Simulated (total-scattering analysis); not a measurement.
# Bhatia–Thornton structure factors of liquid LiCl

Liquid LiCl at 1200 K, in a periodic box of 600 atoms; classical molecular dynamics, Lennard-Jones and Coulomb ion parameters for SPC/E (Joung and Cheatham, J. Phys. Chem. B 112, 9020 (2008)), full charges. The density is 1.21 g/cm³. All curves are averages over 8.0 ps. How it was made: 600 atoms placed at random at 1.3 g/cm³, melted at 1800 K for 8 ps, cooled at 100 K/ps. Whether it lies above its melting point isn't tested.

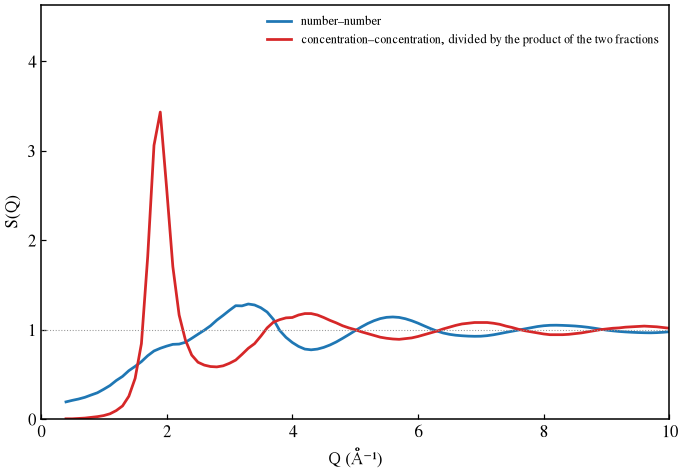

The number–number function only asks where atoms sit, not which kind they are. It is highest at 3.32 Å⁻¹. The concentration function asks how Li and Cl are spread over those places. Its peak of 3.5 at 1.88 Å⁻¹ means that they alternate, in waves of 2π/1.88 = 3.3 Å (like atoms, both kinds taken together, are mostly 3.9 Å apart). In a random mix it would be 1 at every Q.

Values given without a source come from calculations.

Measured cost: 54 s on 1 thread of Arm Neoverse V2, shared host (LAMMPS, dynamics of 29114 steps in all, LiCl, 600 atoms).
